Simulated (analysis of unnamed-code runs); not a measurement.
# Gap states of V_O(2) in a monolayer of VBiO₄

An O vacancy (V_O(2)) in a single layer of VBiO₄, cut from the C2/c crystal, in a cell of 48 atoms before the defect (PBE). Dots mark filled levels, one electron each. The number in brackets tells inequivalent sites apart, in the order of the run's input.

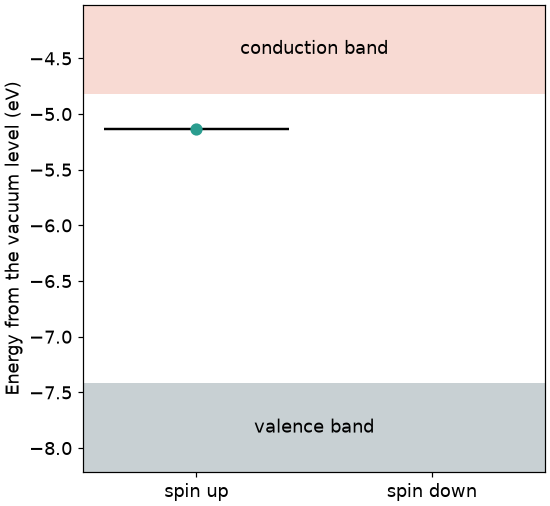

The host's gap runs from 7.42 to 4.82 eV below the vacuum, so it is 2.60 eV wide. Gaps by PBE fall short of measured ones as a rule, and spin–orbit coupling, left out here, shifts the band edges too. More than 0.15 eV from its edges the defect has one filled level, 2.28 eV (spin up) above the valence edge, and no empty one. The neutral defect costs 3.96 eV if O is exchanged with the pure element, which is one end of the range of conditions. Two more levels (two filled) lie closer to the band edges and are left out, since in such a cell they can't be told from the host's. The layer was cut from the bulk crystal; whether it can stand alone isn't tested. These are one-particle levels of the neutral defect at the zone centre; they show where charge could go, not at which Fermi level the charge changes.

Values given without a source come from calculations.

Wall times in the study that this comes from, which may hold more runs than are used here (cutoff 420 eV), all on 4 threads of Arm Neoverse V2, shared host:

| run | level | formula | atoms | k-mesh | wall time |
| --- | --- | --- | --- | --- | --- |
| cell relaxation | PBE | VBiO4 | 12 | 7×7×1 | 4.9 min |
| SCF | PBE | VBiO4 | 48 | 1×1×1 | 8.2 s |
| relaxation of atoms | PBE | VBiO4 | 48 | 1×1×1 | 56 s |
| SCF and bands | PBE | VBiO4 | 12 | 2×2×1 | 52 s |
| relaxation of atoms | PBE | V8Bi8O31 | 47 | 1×1×1 | 2.1 min |
| relaxation of atoms | PBE, spin-polarised | V8Bi8O31 | 47 | 1×1×1 | 9.7 min |
| SCF and DOS | PBE | V8Bi8O31 | 47 | 1×1×1 | 48 s |
| SCF and DOS | PBE, spin-polarised | V8Bi8O31 | 47 | 1×1×1 | 2.1 min |
